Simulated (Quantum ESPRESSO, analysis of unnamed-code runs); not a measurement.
# CaZnF4 (I4_1/a):H_i (0), modes by finite differences (Quantum ESPRESSO), part 2 of 2

Aim: the highest vibrational modes at H_i in CaZnF4 (I4_1/a), charge 0, from forces under small displacements. Model: a cell of 48 host atoms with 1 H put in.

Quantum ESPRESSO 7.5; Quantum ESPRESSO plane-wave DFT, PBEsol, GBRV 1.5 PBEsol potentials; relaxation and finite-displacement force constants of a defect supercell.

So far: Starting point; Relaxation.

## 2. Relaxation (continued)

Level of this step: Quantum ESPRESSO plane-wave DFT, PBEsol, GBRV 1.5 PBEsol potentials; relaxation of all atoms of a defect supercell at fixed charge in a uniform background (Quantum ESPRESSO).

Relaxation path (22 of 54):

```
step  energy less that of the first step (eV)
   0                                   0.0000
   3                                  -8.9181
   5                                  -9.2484
   8                                  -9.3773
  10                                  -9.3992
  13                                  -9.4176
  15                                  -9.4254
  18                                  -9.4326
  20                                  -9.4372
  23                                  -9.4426
  25                                  -9.4457
  28                                  -9.4499
  30                                  -9.4525
  33                                  -9.4568
  35                                  -9.4590
  38                                  -9.4615
  40                                  -9.4629
  43                                  -9.4649
  45                                  -9.4661
  48                                  -9.4673
  50                                  -9.4678
  53                                  -9.4682
```

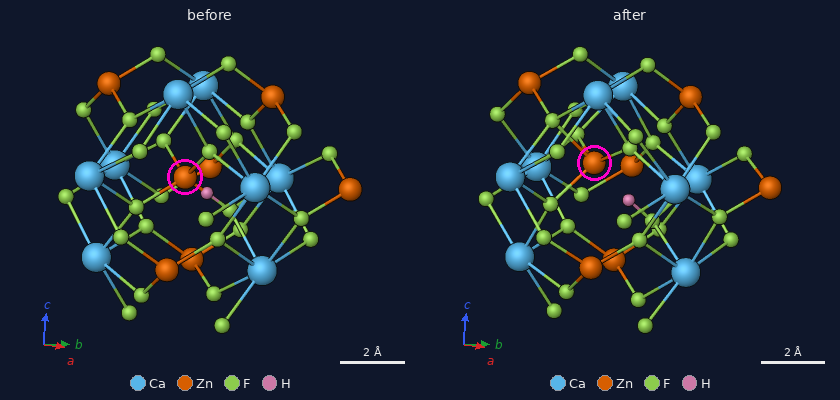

Before and after: the atoms that start within 5 Å of the centre. Zn16, which moves most, is ringed if it is among them.

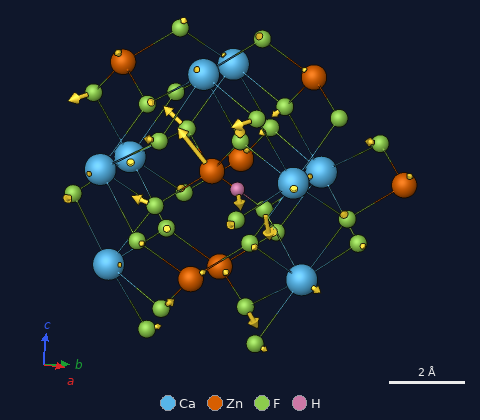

Displacements in the relaxation near the centre, exaggerated; the longest in the cell stands for 0.63 Å.

The atoms that moved most (Å):

```
atom      dx      dy      dz  length
Zn16   0.211  -0.380   0.462   0.634
 F24  -0.226   0.052  -0.351   0.421
 F46   0.010  -0.270   0.225   0.352
 F29   0.203  -0.233  -0.095   0.323
 F18  -0.116   0.125  -0.221   0.279
 F25  -0.015  -0.243   0.078   0.255
 H49  -0.085   0.039  -0.220   0.239
 F27   0.128   0.147  -0.092   0.215
```

From the first step to the last the energy fell by 9.468 eV, and the largest move was 0.63 Å (Zn16).

## 3. Displaced atoms

Forces at +u and −u give one row of force constants by a central difference; the threshold is tighter, since small differences of forces are read.

3 atoms, the light atom and those nearest to it (Zn16, F24 and H49) are moved by ±0.015 Å along x, y and z, one at a time: 18 runs. The first:

The input, pw.in:

```
&CONTROL
  calculation = 'scf'
  prefix = 'pwscf'
  outdir = './tmp'
  pseudo_dir = './pseudo'
  tprnfor = .true.
  disk_io = 'low'
/
&SYSTEM
  ibrav = 0
  nat = 49
  ntyp = 4
  ecutwfc = 45
  ecutrho = 360
  nbnd = 241
  occupations = 'smearing'
  smearing = 'fd'
  degauss = 0.00073499
  nspin = 2
  starting_magnetization(1) = 0.05
  starting_magnetization(2) = 0.025
  starting_magnetization(3) = 0.0714
  starting_magnetization(4) = 0.5
  tot_magnetization = 1
  nosym = .true.
/
&ELECTRONS
  conv_thr = 1d-09
  electron_maxstep = 100
  mixing_beta = 0.3
  startingpot = 'file'
  startingwfc = 'file'
/
ATOMIC_SPECIES
Ca    40.0780 ca_pbesol_v1.uspp.F.UPF
Zn    65.3800 zn_pbesol_v1.uspp.F.UPF
F     18.9984 f_pbesol_v1.4.uspp.F.UPF
H      1.0080 h_pbesol_v1.4.uspp.F.UPF
CELL_PARAMETERS angstrom
   5.2486905314    5.2486905314    0.0000000000
  -5.2486905314    5.2486905314    0.0000000000
   0.0000000000    0.0000000000   10.9679977532
ATOMIC_POSITIONS angstrom
Ca    -0.0323815920    2.6416918022    2.7506962740
Ca    -2.6435583341    5.2255694773    8.2377822037
[... 13 atom lines left out ...]
Zn     0.2283396823    4.8745829332    5.9377568207
[... 7 atom lines left out ...]
F     -1.1582803201    6.6596750677    4.1337193168
[... 7 atom lines left out ...]
F     -1.3219085840    6.8287325830    7.1744694629
[... 2 atom lines left out ...]
F      1.5224079626    6.1822149721    6.5869963100
[... 3 atom lines left out ...]
F      1.5900144604    6.6884138541    3.6884953328
[... 9 atom lines left out ...]
H     -0.5321196394    5.9502789764    4.7809641085
K_POINTS gamma
```

Launch:

```
$ OMP_NUM_THREADS=1 mpirun -n 4 pw.x -in pw.in > pw.out
```

What it wrote:

```text
[shortened: banners, details of potentials and solvers, and blank lines are left out]
[banner, memory and clock lines left out]
     gamma-point specific algorithms are used
     one sub-group per band group will be used
     bravais-lattice index     =            0
     lattice parameter (alat)  =      14.0270  a.u.
     unit-cell volume          =    4078.0813 (a.u.)^3
     number of atoms/cell      =           49
     number of atomic types    =            4
     number of electrons       =       465.00 (up: 233.00, down: 232.00)
     number of Kohn-Sham states=          241
     kinetic-energy cutoff     =      45.0000  Ry
     charge density cutoff     =     360.0000  Ry
     scf convergence threshold =      1.0E-09
     mixing beta               =       0.3000
     number of iterations used =            8  plain     mixing
     Exchange-correlation= SLA  PW   PSX  PSC
                           (   1   4  10   8   0   0   0)
     crystal axes: (cart. coord. in units of alat)
[...]
The initial density is read from file :
     ./tmp/pwscf.save/charge-density
     Self-consistent Calculation
     iteration #  1     ecut=    45.00 Ry     beta= 0.30
     total energy              =   -5848.07993100 Ry
     estimated scf accuracy    <       0.42501320 Ry
     total magnetization       =     1.00 Bohr mag/cell
[...]
iteration # 11     ecut=    45.00 Ry     beta= 0.30
[...]
k = 0.0000 0.0000 0.0000 ( 10375 PWs)   bands (ev):
[...]
k = 0.0000 0.0000 0.0000 ( 10375 PWs)   bands (ev):
[...]
the spin up/dw Fermi energies are     8.4753    4.4033 ev
!    total energy              =   -5847.98844268 Ry
     estimated scf accuracy    <          9.0E-10 Ry
[...]
total magnetization       =     1.00 Bohr mag/cell
     absolute magnetization    =     1.05 Bohr mag/cell
     convergence has been achieved in  11 iterations
     Forces acting on atoms (cartesian axes, Ry/au):
     atom    1 type  1   force =    -0.00005118    0.00011457   -0.00005697
[...]
Total force =     0.008145     Total SCF correction =     0.000076
```

Force on H49 when it is itself moved (eV/Å):

```
move       Fx       Fy       Fz
  −x   0.0494  -0.0344   0.0279
  +x  -0.0463   0.0406  -0.0352
  −y  -0.0355   0.0633  -0.0425
  +y   0.0396  -0.0564   0.0353
  −z   0.0331  -0.0353   0.0491
  +z  -0.0300   0.0426  -0.0578
```

## 4. The modes

The force constants among the moved atoms are symmetrised, corrected on the diagonal by the sum over all atoms, weighted by the masses and diagonalised.

Frequencies (cm⁻¹): 157, 186, 199, 227, 283, 342, 533, 597, 1524.

The highest, neighbours within 1.3 cm⁻¹ together:

```
mode (cm⁻¹)  modes  mostly on  share
       1524      1        H49   0.98
        597      1        H49   0.97
        533      1        H49   0.98
        342      1        F24   0.84
        283      1        F24   0.97
        227      1       Zn16   0.99
        199      1       Zn16   0.96
        186      1        F24   0.89
```

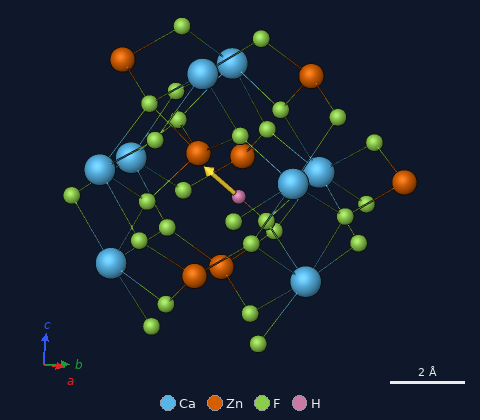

Displacements in the mode at 1524 cm⁻¹; arrows are exaggerated.

With one mass changed (modes that lie mostly on that atom and can be followed):

```
atom  new mass (u)  mode (cm⁻¹)  with the new mass (cm⁻¹)  old over new
 H49         2.014         1524                      1090         1.397
 H49         2.014          597                       433         1.378
 H49         2.014          533                       382         1.395
```

## 5. Outcome

- atoms displaced: 3
- highest modes: 1524, 597, 533, 342 cm⁻¹
- highest mode lies on: H49, share 0.98

**Reading.** The highest mode lies at 1524 cm⁻¹, with a share of 0.98 on H49. In the relaxed cell the nearest neighbours of H49 are F24 at 1.15 Å, Zn16 at 1.75 Å and F39 at 2.50 Å. Whether the electrons beyond those of H⁺ bind to the hydrogen or fill the cell's lowest conduction state wasn't tested here. A mass of 2.01 u on H49 moves the 1524 cm⁻¹ mode to 1090 cm⁻¹, a ratio of 1.397 against 1.414 for the atom alone on a fixed wall. The host's spectrum isn't part of this session; modes inside it are discrete here only because the other atoms are held. Limits: harmonic modes at zero temperature, one cell at the zone centre, and PBEsol's own bond lengths, which move frequencies by a few per cent; hydrogen in a bridge or a short hydrogen bond is strongly anharmonic, and modes on the outer displaced atoms depend on the cut.

[Logs are printed without paths, hosts, clocks, repeated set-up lines and the standing remarks that a program may print on its own settings, such as how far it seeks lower states.]

[Hosts, paths, dates, database ids (printed as entryN), source tags and the programs' standing remarks are cut or masked in the printed files.]
